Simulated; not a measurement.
# Cs: valence photoemission at four photon energies

Cs (space group Im3̄m, No. 229), with a = 6.067 Å. An r²SCAN calculation by the program (a plane-wave cutoff of 500 eV and 10 × 10 × 10 k-points); the density of states was taken on 14 × 14 × 14 k-points. Each shell's density of states is weighted with its atomic cross section and broadened (Gaussian of 0.35 eV, Lorentzian of 0.2 eV growing by 0.08 eV per eV of depth).

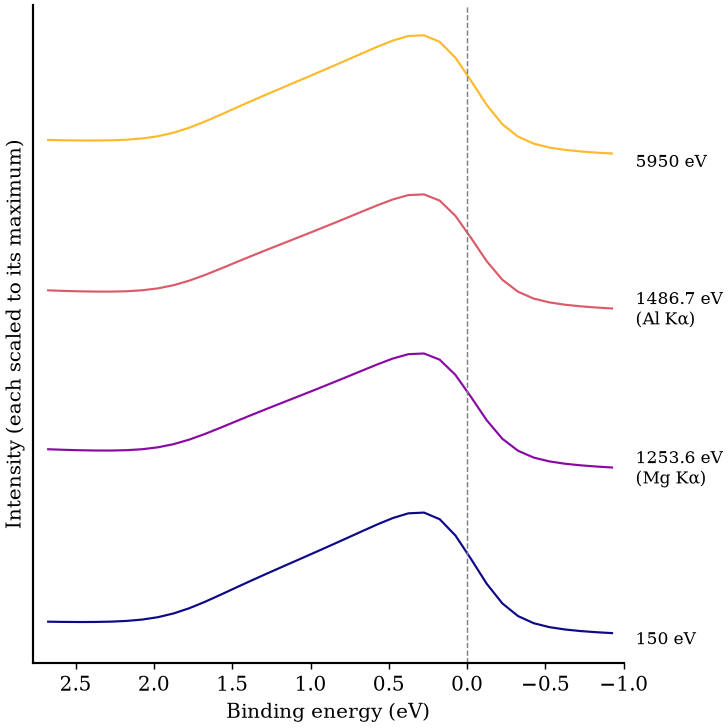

Shares of the plotted intensity:

| photon energy | Cs 6s (%) | Cs 5p (%) |
| --- | --- | --- |
| 150 eV | 69 | 25 |
| 1253.6 eV (Mg Kα) | 58 | 36 |
| 1486.7 eV (Al Kα) | 58 | 36 |
| 5950 eV | 65 | 29 |

The strongest peak in the plot stays near 0.3 eV at every photon energy. Other strong lines lie outside the plot: Cs 5p at 11.3 eV and Cs 5s at 24.8 eV. Spin–orbit coupling, left out here, splits the Cs 5p line. With the lifetime broadening chosen here, their tails reach into the plot and count in the shares.

Kohn–Sham levels stand in for ionisation energies here, which is an approximation. Spin–orbit coupling is left out; it splits the Cs 5p level in two, over 1 eV apart.

The run (SCF, fields at the nuclei and DOS, r2SCAN, Cs, 1 atom, k-mesh 10×10×10, cutoff 500 eV, dense mesh 14×14×14) took 11 s on 2 threads of Arm Neoverse V2, shared host.
